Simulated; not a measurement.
# Angle-resolved view of the (110) face of bcc Ta (6-atom slab)

Wanted: the bands by layer, the work function or ionisation potential, and valence spectra of the (110) face of bcc Ta (6-atom slab). Spin–orbit coupling is left out of the bands unless a step names it.

Program: an electronic-structure code. Level of theory: DFT, PBEsol, plane-wave PAW, default files, scalar-relativistic. Results are calculated unless marked as measured.

## Step 1: Set-up

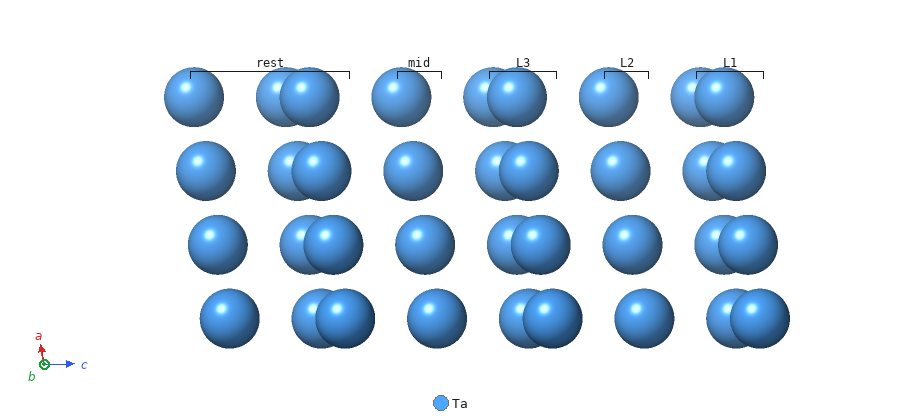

The starting structure, seen from the side, with the c axis across the page (tantalum blue). 3×1×1 cells are drawn. Some periodic images of atoms are drawn too.

The cell holds 6 atoms: 6 Ta. Cell: a = 2.860 Å, b = 4.671 Å, c = 24.676 Å, α = 90.0°, β = 90.0°, γ = 144.7°. It derives from Ta. How the cell was made: stoichiometric; both faces alike. Regions: L1, 1 atom (1 Ta); L2, 1 atom (1 Ta); L3, 1 atom (1 Ta); mid, 1 atom (1 Ta); rest, 2 atoms (2 Ta). Vacuum lies along c.

## Step 2: Relaxing the atoms

Levels and vacuum steps follow bond lengths, so the atoms are relaxed first. 2 atoms are held to stand for the bulk.

input.yaml reads:

```yaml
crystal:
  lattice:
    - [2.8601008575, 0.0, 0.0]
    - [-3.81346781, 2.6965289483, 0.0]
    - [0.0, 0.0, 24.6763128564]
  atoms:
    - { symbol: Ta, position: [1.0, 1.0, 0.736589496] }
    - { symbol: Ta, position: [1.0, 0.5, 0.641953698] }
    - { symbol: Ta, position: [1.0, 1.0, 0.547317899] }
    - { symbol: Ta, position: [1.0, 0.5, 0.452682101] }
    - { symbol: Ta, position: [1.0, 1.0, 0.358046302] }
    - { symbol: Ta, position: [1.0, 0.5, 0.263410504] }
kpoints:
  mp_grid: { grid: [18, 18, 1] }
scf:
  occupations: { method: fermi_dirac, width: 0.05 }
  n_extra_bands: 8
hamiltonian:
  xc: pbesol
  pseudopotentials: { kind: paw }
output:
  forces: true
  write_potential: true
  volumetric_format: []
relax:
  f_tol: 0.03
  max_steps: 45
  constraints: [{ sites: [2, 3] }]
```

On the command line:

```console
dft run input.yaml --threads 4 --pin off --max-ram 10240MiB --backend cpu --events-out ev --progress --plain --runs-dir out
```

Numbers of over 12 decimals in the logs are rounded to 6 here.

The log of the run:

```text
scf.n_extra_bands = 8 over 39 filled bands (N_el = 78.0): the run solves 47 bands
Engine: dft, aarch64-unknown-linux-gnu
Pseudopotentials: kind: paw
Pseudopotential: Ta, paw, valence charge 13, recommended cutoff 420 eV (normal), Ta.paw
Functional definition: PBEsol
  exchange = pbesol_x
  correlation = pbesol_c
Crystal: 6 atoms, lattice volume = 190.312 Å³
Basis set: ecut = 420 eV, 3733 PW (Γ), exchange–correlation on 40×64×360 points (8 copies of the dense FFT grid, shifted against one another)
Bands: 47, of which v1, the nominal top of the filled ones, is band 39 counted from 1 (38 counted from 0)
Symmetry: 8 space group operations
Space group: Cmme (ITA 67), of the structure as read, at distance tolerance 5.8e-5 Å
k-points: 91 of 324
Non-local potential: Ta, projectors of the file, l = 0: 3, l = 1: 2, l = 2: 2, l = 3: 1
PAW form: soft (Blöchl's): semilocal exchange-correlation on the pseudo side does not see the compensation charge
PAW frozen core: Ta, regenerated for the run's functional, and the local potential with it (the file was generated under x = pbe(κ = 0.804, μ = 0.219515), c = pbe(β = 0.066725))
PAW one-centre angular grid: Ta, 590 points (default); XC on 64 Gauss nodes
Initial density: superposition of atomic densities (neutral atoms: chi_scale 0, normalization atom), corrected by the library's trained network
Initial wavefunctions: pseudopotential atomic-orbital guess
Functional: x = pbesol(κ = 0.804, μ = 0.123457), c = pbesol(β = 0.046)
SCF iter   1: F=—  HF=-58836.568461 eV  |F-HF|=—  |Δ(HF+E_count)|=         —  Δρ=1.13e-2  dr2=1.13e1  ethr=1.77e-3  ⟨swp⟩=8.6  Hψ=19688  notcnv=0  defer=10
preconditioner: auto → LDOS  [metal: Δε(μ)=0.003 eV  Ē_g=3.897 eV  σ=0.050 eV  W_gap=0.01  n_scr=30 (ndim 8)  ℏωp=14.7 eV  f_vac=0.365  D(μ)=7.64/eV (n_scr^D=66)  β→1.0]
SCF iter   2: F=—  HF=-58836.396619 eV  |F-HF|=—  |Δ(HF+E_count)|=   1.72e-1  Δρ=2.22e-3  dr2=9.07e-3  ethr=1.77e-3  ⟨swp⟩=3.1  Hψ=5463  notcnv=0  defer=57
SCF iter   3: F=—  HF=-58836.397255 eV  |F-HF|=—  |Δ(HF+E_count)|=   6.36e-4  Δρ=7.72e-4  dr2=4.59e-3  ethr=1.16e-5  ⟨swp⟩=3.2  Hψ=9342  notcnv=0  defer=83
SCF iter   4: F=—  HF=-58836.396892 eV  |F-HF|=—  |Δ(HF+E_count)|=   3.64e-4  Δρ=2.12e-4  dr2=2.72e-4  ethr=5.88e-6  ⟨swp⟩=2.2  Hψ=7062  notcnv=0  defer=83
iter 5 did not close the SCF: its close was put off for the readings that it lacked (scf_convergence_deferred on its scf_iter line)
SCF iter   5: F=-58836.396860 eV  HF=-58836.396862 eV  |F-HF|=2.10e-6  |Δ(HF+E_count)|=   2.99e-5  Δρ=4.81e-5  dr2=8.59e-6  ethr=3.49e-7  ⟨swp⟩=2.7  Hψ=7976  notcnv=0  defer=83
SCF iter   6: F=-58836.396864 eV  HF=-58836.396864 eV  |F-HF|=2.01e-7  |Δ(HF+E_count)|=   2.04e-6  Δρ=1.53e-5  dr2=1.19e-6  ethr=1.10e-8  ⟨swp⟩=11.5  Hψ=40755  notcnv=0
SCF 1 converged in 6 iterations: F = -58836.396864 eV  dr2 = 1.19e-6
  greatest PAW one-centre occupation: 1.000 electrons in one spin orbital (limit 2), on the Ta atom at site 3 (counted from 0), in its partial waves of l = 0
relax step   1: F+E_penalty+E_count = -58836.39686364 eV  Δ(F+E_penalty+E_count) = +0.000e0 eV  max|allowed force component| = 6.851e-1 eV/Å  Δτ_max = 0.0000 Å  (6 SCF iters, dr2 threshold 2.25e-5 eV, accepted)
Initial density: handed on by an earlier stage of this run
Initial wavefunctions: those handed on with the density
SCF iter   1: F=—  HF=-58836.664762 eV  |F-HF|=—  |Δ(HF+E_count)|=         —  Δρ=1.44e-2  dr2=2.51e0  ethr=3.10e-3  ⟨swp⟩=6.4  Hψ=11524  notcnv=0  defer=42
preconditioner: auto → LDOS  [metal: Δε(μ)=0.004 eV  Ē_g=4.025 eV  σ=0.050 eV  W_gap=0.02  n_scr=30 (ndim 8)  ℏωp=14.7 eV  f_vac=0.385  D(μ)=7.58/eV (n_scr^D=64)  β→1.0]
SCF iter   2: F=—  HF=-58836.560961 eV  |F-HF|=—  |Δ(HF+E_count)|=   1.04e-1  Δρ=8.96e-3  dr2=6.59e-1  ethr=3.10e-3  ⟨swp⟩=3.5  Hψ=7516  notcnv=0  defer=85
SCF iter   3: F=—  HF=-58836.465141 eV  |F-HF|=—  |Δ(HF+E_count)|=   9.58e-2  Δρ=2.53e-3  dr2=5.76e-2  ethr=8.45e-4  ⟨swp⟩=3.7  Hψ=8287  notcnv=0  defer=85
SCF iter   4: F=—  HF=-58836.457283 eV  |F-HF|=—  |Δ(HF+E_count)|=   7.86e-3  Δρ=6.59e-4  dr2=4.24e-3  ethr=7.38e-5  ⟨swp⟩=2.6  Hψ=8021  notcnv=0  defer=85
SCF iter   5: F=—  HF=-58836.457332 eV  |F-HF|=—  |Δ(HF+E_count)|=   4.87e-5  Δρ=2.30e-4  dr2=2.28e-4  ethr=5.44e-6  ⟨swp⟩=1.8  Hψ=4982  notcnv=0  defer=85
SCF iter   6: F=—  HF=-58836.457291 eV  |F-HF|=—  |Δ(HF+E_count)|=   4.03e-5  Δρ=5.72e-5  dr2=3.03e-5  ethr=2.92e-7  ⟨swp⟩=2.7  Hψ=7917  notcnv=0  defer=85
SCF iter   7: F=-58836.457291 eV  HF=-58836.457293 eV  |F-HF|=1.75e-6  |Δ(HF+E_count)|=   1.91e-6  Δρ=1.92e-5  dr2=3.26e-6  ethr=3.76e-8  ⟨swp⟩=13.5  Hψ=39684  notcnv=0
SCF 2 converged in 7 iterations: F = -58836.457291 eV  dr2 = 3.26e-6
  greatest PAW one-centre occupation: 1.000 electrons in one spin orbital (limit 2), on the Ta atom at site 4 (counted from 0), in its partial waves of l = 0
relax step   2: F+E_penalty+E_count = -58836.45729133 eV  Δ(F+E_penalty+E_count) = -6.043e-2 eV  max|allowed force component| = 7.114e-1 eV/Å  Δτ_max = 0.1947 Å  (7 SCF iters, dr2 threshold 2.93e-5 eV, accepted)
iter 1 solved again at ethr=2.39e-3 eV; its pass at ethr=3.10e-3 eV (dr2=1.87e0 eV) is discarded
SCF iter   1: F=—  HF=-58836.558509 eV  |F-HF|=—  |Δ(HF+E_count)|=         —  Δρ=7.35e-3  dr2=1.92e0  ethr=2.39e-3  ⟨swp⟩=1.0  Hψ=13558  notcnv=0  defer=79
preconditioner: auto → LDOS  [metal: Δε(μ)=0.005 eV  Ē_g=3.966 eV  σ=0.050 eV  W_gap=0.02  n_scr=30 (ndim 8)  ℏωp=14.7 eV  f_vac=0.383  D(μ)=7.48/eV (n_scr^D=64)  β→1.0]
SCF iter   2: F=—  HF=-58836.516760 eV  |F-HF|=—  |Δ(HF+E_count)|=   4.17e-2  Δρ=3.62e-3  dr2=8.10e-2  ethr=2.39e-3  ⟨swp⟩=2.2  Hψ=4720  notcnv=0  defer=79
SCF iter   3: F=—  HF=-58836.503986 eV  |F-HF|=—  |Δ(HF+E_count)|=   1.28e-2  Δρ=1.64e-3  dr2=2.52e-2  ethr=1.04e-4  ⟨swp⟩=3.3  Hψ=8958  notcnv=0  defer=81
SCF iter   4: F=—  HF=-58836.499787 eV  |F-HF|=—  |Δ(HF+E_count)|=   4.20e-3  Δρ=4.49e-4  dr2=2.17e-3  ethr=3.23e-5  ⟨swp⟩=2.1  Hψ=5752  notcnv=0  defer=84
SCF iter   5: F=—  HF=-58836.499518 eV  |F-HF|=—  |Δ(HF+E_count)|=   2.69e-4  Δρ=7.18e-5  dr2=6.54e-5  ethr=2.79e-6  ⟨swp⟩=2.4  Hψ=6690  notcnv=0  defer=84
SCF iter   6: F=-58836.499509 eV  HF=-58836.499513 eV  |F-HF|=3.32e-6  |Δ(HF+E_count)|=   5.66e-6  Δρ=2.05e-5  dr2=4.11e-6  ethr=4.06e-8  ⟨swp⟩=14.4  Hψ=45154  notcnv=0
SCF 3 converged in 6 iterations: F = -58836.499509 eV  dr2 = 4.11e-6
  Residual-converged pass: ⟨swp⟩=1.0  Hψ=4643  notcnv=0  max |occ|·‖R‖ = 7.0e-9 eV (tolerance 1.0e-8 eV)  dr2=4.11e-6  dr2_onsite=1.99e-8  max |Δocc| = 8.1e-10
relax step   3: F+E_penalty+E_count = -58836.49950919 eV  Δ(F+E_penalty+E_count) = -4.222e-2 eV  max|allowed force component| = 1.405e-1 eV/Å  Δτ_max = 0.0770 Å  (6 SCF iters, dr2 threshold 3.16e-5 eV, accepted)
iter 1 solved again at ethr=1.56e-3 eV; its pass at ethr=3.10e-3 eV (dr2=1.22e0 eV) is discarded
SCF iter   1: F=—  HF=-58836.530330 eV  |F-HF|=—  |Δ(HF+E_count)|=         —  Δρ=5.90e-3  dr2=1.28e0  ethr=1.56e-3  ⟨swp⟩=1.1  Hψ=13232  notcnv=0  defer=74
preconditioner: auto → LDOS  [metal: Δε(μ)=0.002 eV  Ē_g=3.908 eV  σ=0.050 eV  W_gap=0.01  n_scr=30 (ndim 8)  ℏωp=14.7 eV  f_vac=0.373  D(μ)=8.16/eV (n_scr^D=74)  β→1.0]
SCF iter   2: F=—  HF=-58836.503660 eV  |F-HF|=—  |Δ(HF+E_count)|=   2.67e-2  Δρ=1.33e-3  dr2=1.34e-2  ethr=1.56e-3  ⟨swp⟩=1.0  Hψ=4206  notcnv=0  defer=74
SCF iter   3: F=—  HF=-58836.502562 eV  |F-HF|=—  |Δ(HF+E_count)|=   1.10e-3  Δρ=7.48e-4  dr2=4.57e-3  ethr=1.72e-5  ⟨swp⟩=3.0  Hψ=8469  notcnv=0  defer=75
SCF iter   4: F=—  HF=-58836.501987 eV  |F-HF|=—  |Δ(HF+E_count)|=   5.75e-4  Δρ=1.36e-4  dr2=7.45e-5  ethr=5.86e-6  ⟨swp⟩=2.0  Hψ=6316  notcnv=0  defer=74
SCF iter   5: F=—  HF=-58836.501823 eV  |F-HF|=—  |Δ(HF+E_count)|=   1.63e-4  Δρ=3.72e-5  dr2=9.40e-6  ethr=9.55e-8  ⟨swp⟩=3.0  Hψ=8082  notcnv=0  defer=74
SCF iter   6: F=—  HF=-58836.501823 eV  |F-HF|=—  |Δ(HF+E_count)|=   2.81e-7  Δρ=1.51e-5  dr2=1.26e-6  ethr=1.58e-9  ⟨swp⟩=13.4  Hψ=39096  notcnv=0
SCF iter   7: F=-58836.501823 eV  HF=-58836.501823 eV  |F-HF|=8.14e-8  |Δ(HF+E_count)|=   1.05e-7  Δρ=5.45e-6  dr2=1.52e-7  ethr=1.58e-9  ⟨swp⟩=12.3  Hψ=36232  notcnv=0
SCF 4 converged in 7 iterations: F = -58836.501823 eV  dr2 = 1.52e-7
relax step   4: F+E_penalty+E_count = -58836.50182267 eV  Δ(F+E_penalty+E_count) = -2.313e-3 eV  max|allowed force component| = 5.900e-2 eV/Å  Δτ_max = 0.0536 Å  (7 SCF iters, dr2 threshold 1.23e-6 eV, accepted)
SCF iter   1: F=—  HF=-58836.508005 eV  |F-HF|=—  |Δ(HF+E_count)|=         —  Δρ=2.48e-3  dr2=2.17e-1  ethr=3.01e-3  ⟨swp⟩=2.3  Hψ=6323  notcnv=0  defer=74
preconditioner: auto → LDOS  [metal: Δε(μ)=0.005 eV  Ē_g=3.946 eV  σ=0.050 eV  W_gap=0.03  n_scr=30 (ndim 8)  ℏωp=14.7 eV  f_vac=0.383  D(μ)=7.73/eV (n_scr^D=70)  β→1.0]
SCF iter   2: F=—  HF=-58836.504711 eV  |F-HF|=—  |Δ(HF+E_count)|=   3.29e-3  Δρ=5.98e-4  dr2=2.27e-3  ethr=2.79e-4  ⟨swp⟩=1.8  Hψ=5181  notcnv=0  defer=77
SCF iter   3: F=—  HF=-58836.504485 eV  |F-HF|=—  |Δ(HF+E_count)|=   2.26e-4  Δρ=3.72e-4  dr2=1.32e-3  ethr=2.91e-6  ⟨swp⟩=3.0  Hψ=7736  notcnv=0  defer=76
SCF iter   4: F=—  HF=-58836.504337 eV  |F-HF|=—  |Δ(HF+E_count)|=   1.47e-4  Δρ=5.87e-5  dr2=1.80e-5  ethr=1.69e-6  ⟨swp⟩=2.1  Hψ=5966  notcnv=0  defer=76
SCF iter   5: F=—  HF=-58836.504177 eV  |F-HF|=—  |Δ(HF+E_count)|=   1.61e-4  Δρ=1.96e-5  dr2=1.16e-6  ethr=2.31e-8  ⟨swp⟩=3.1  Hψ=8392  notcnv=0  defer=76
SCF iter   6: F=—  HF=-58836.504177 eV  |F-HF|=—  |Δ(HF+E_count)|=   1.98e-8  Δρ=6.40e-6  dr2=2.10e-7  ethr=1.28e-10  ⟨swp⟩=12.4  Hψ=36399  notcnv=0
SCF iter   7: F=-58836.504177 eV  HF=-58836.504177 eV  |F-HF|=2.71e-8  |Δ(HF+E_count)|=   1.85e-8  Δρ=2.61e-6  dr2=3.36e-8  ethr=1.28e-10  ⟨swp⟩=11.6  Hψ=33384  notcnv=0
SCF 5 converged in 7 iterations: F = -58836.504177 eV  dr2 = 3.36e-8
relax step   5: F+E_penalty+E_count = -58836.50417665 eV  Δ(F+E_penalty+E_count) = -2.354e-3 eV  max|allowed force component| = 3.928e-3 eV/Å  Δτ_max = 0.0242 Å  (7 SCF iters, accepted)
NSCF: frozen V_eff on 91 k-points
the band table was solved once a step of the walk had ended and its energy, with any forces and stress, was formed, with the checks that follow a solve (23402 applications of the Hamiltonian). They found nothing against the state; the energy, forces and stress were not computed again (output.eigenvalues in the input reference)
WARN: The output density's exchange-correlation potential varies sharply where the density is thin. Do not read a vacuum level from v_tot or v_xc, or from such a field of the output density. On a cell that repeats whose density bears no net charge and no dipole along the vacuum's axis use v_es (v_loc + v_h of the components); under efield.dipole_correction with no amplitude use v_es + v_field, which holds any externa [...]
SCF converged after 7 iterations
Free energy (F): -58836.504177 eV
Harris-Foulkes:  -58836.504177 eV  (|F-HF|=2.71e-8)
Internal energy: -58836.440045 eV  (E = F + TS)
E sigma→0 (E₀):  -58836.472111 eV
Entropy (-TS):   -0.064131 eV (-10.689 meV/atom)
Fermi energy:    8.581428 eV
--- Per-component energies (eV) ---
  E_band       = -1409.659975
  E_kinetic    = 2194.297451
  E_local      = -62569.822139  (includes V_loc(G=0)·N_el)
  E_nonlocal   = 107.097169
  E_hartree    = 30384.376664
  E_xc         = -1298.966712
  E_vxc        = -1219.046292  (∫ρ·V_xc dr)
  E_paw        = -49635.380608  (= ΣΔE_a)
  E_vpaw       = -690.955154  (= ΣTr[D̂ρ^β])
  E_aug_tail   = 0.000864  (compensation charges beyond the density's cutoff)
  E_ewald      = 21980.675386
  E_core_change = 1.281879  (= ΣΔE_core)
  E_smearing   = -0.064131  (= −TS)
  E_closure    = -0.000000  (closes the sum)
  Σ components = -58836.504177   (vs F -58836.504177, Δ=0.00e0)
--- Forces (eV/Å), atoms counted from 1 ---
  atom   1  Ta     0.00000000     0.00000000    -0.00392837
  atom   2  Ta     0.00000000    -0.00000000     0.00288792
  atom   3  Ta     0.00000000     0.00000000    -0.16453672
  atom   4  Ta     0.00000000    -0.00000000     0.16453672
  atom   5  Ta     0.00000000     0.00000000    -0.00288792
  atom   6  Ta     0.00000000    -0.00000000     0.00392837
  max |Σ_I F_I| component: 1.73e-18 eV/Å
--- Band table (eV; the first three rows and the last of 91) ---
  k-point 0: bands = [... 35 lower, 8.2029, 8.8094, 8.8127, 9.0047, 9.2116, 9.2809, 9.2836, 9.6492, ... 4 higher]
  k-point 1: bands = [... 35 lower, 8.2059, 8.6919, 8.8017, 8.9278, 9.1740, 9.2949, 9.3005, 9.5476, ... 4 higher]
  k-point 2: bands = [... 35 lower, 8.1957, 8.4273, 8.6506, 8.8456, 8.9921, 9.1163, 9.4728, 9.5380, ... 4 higher]
  k-point 90: bands = [... 35 lower, 7.6001, 8.8568, 8.9069, 10.3953, 10.5222, 10.6345, 10.7445, 10.8861, ... 4 higher]
--- Relaxed structure (5 steps of the walk, 5 accepted, 0 SCFs on fresh bases) ---
  F+E_penalty+E_count = -58836.50417665 eV   max|allowed force component| = 3.928e-3 eV/Å
  atoms:
    - { symbol: Ta, position: [1.0, 1.000000, 0.729922] }
    - { symbol: Ta, position: [1.0, 0.500000, 0.640597] }
    - { symbol: Ta, position: [1.0, 1.000000, 0.547318] }
    - { symbol: Ta, position: [1.0, 0.500000, 0.452682] }
    - { symbol: Ta, position: [1.0, 1.000000, 0.359403] }
    - { symbol: Ta, position: [1.0, 0.500000, 0.270078] }
```

The job ended after 71 s (4 threads of Arm Neoverse V1, shared host; peak memory 0.95 GiB).

The steps of the relaxation:

| step | energy less that of the first step (eV) | largest force component (eV/Å) |
| --- | --- | --- |
| 1 | 0.0000 | 0.6851 |
| 2 | -0.0604 | 0.7114 |
| 3 | -0.1026 | 0.1405 |
| 4 | -0.1050 | 0.0590 |
| 5 | -0.1073 | 0.0039 |

The run keeps the 8 symmetry operations that it works with, so distortions that break them were not tested.

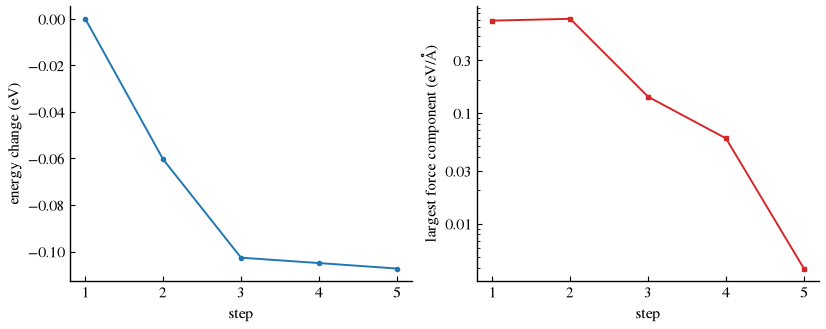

Energy and largest force along the relaxation.

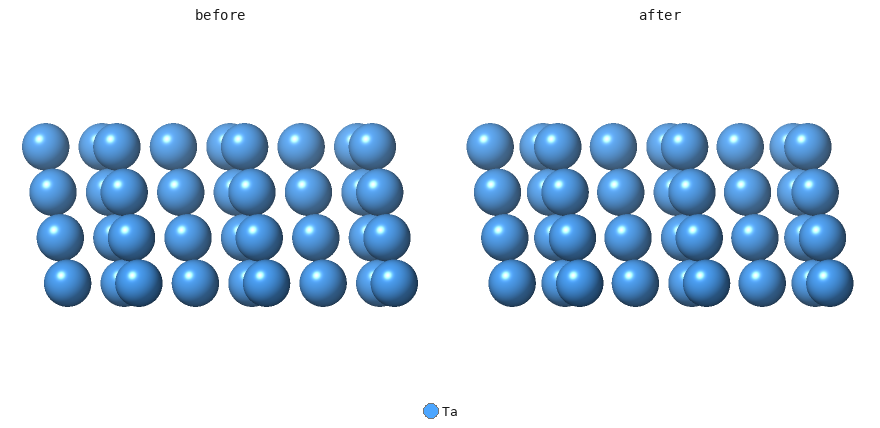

The structure before and after the relaxation, drawn at the same scale.

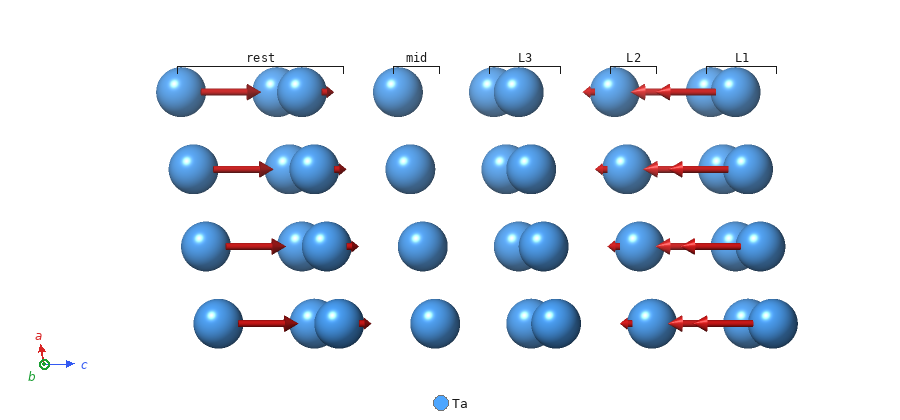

Displacements in the relaxation, exaggerated; the longest in the cell stands for 0.16 Å. 3×1×1 cells are drawn. Some periodic images of atoms are drawn too.

The atoms that moved most (Å):

| atom | dx | dy | dz | length |
| --- | --- | --- | --- | --- |
| Ta1 | 0.000 | 0.000 | -0.165 | 0.165 |
| Ta6 | 0.000 | 0.000 | 0.165 | 0.165 |
| Ta2 | 0.000 | 0.000 | -0.033 | 0.033 |
| Ta5 | 0.000 | 0.000 | 0.033 | 0.033 |

The relaxed structure:

```xyz
6
Lattice="2.8601 0.0000 0.0000 -3.8135 2.6965 0.0000 0.0000 0.0000 24.6763" Properties=species:S:1:pos:R:3
Ta   -0.9534    2.6965   18.0118
Ta    0.9534    1.3483   15.8076
Ta   -0.9534    2.6965   13.5058
Ta    0.9534    1.3483   11.1705
Ta   -0.9534    2.6965    8.8687
Ta    0.9534    1.3483    6.6645
```

This step gave:

```
free energy               : -58836.5042 eV
energy at zero smearing   : -58836.4721 eV
smearing term TS          : 0.06413 eV
Fermi energy              : 8.581 eV
symmetry operations       : 8
work function, upper face : 4.806 eV
work function, lower face : 4.806 eV
```

The relaxation ends 18 meV an atom lower, with a largest force component of 0.0039 eV/Å on the free atoms.

(Part 1 of 2 ends here.)

[Logs are printed without paths, hosts, clocks, repeated set-up lines and the standing remarks that a program may print on its own settings, such as how far it seeks lower states.]

[Hosts, paths, dates, database ids (printed as entryN), source tags and the programs' standing remarks are cut or masked in the printed files.]

[Maps of the electrostatic potential energy from the program leave out the sawtooth potential of an applied field or a dipole correction, so their vacuum need not be flat; work functions include it.]
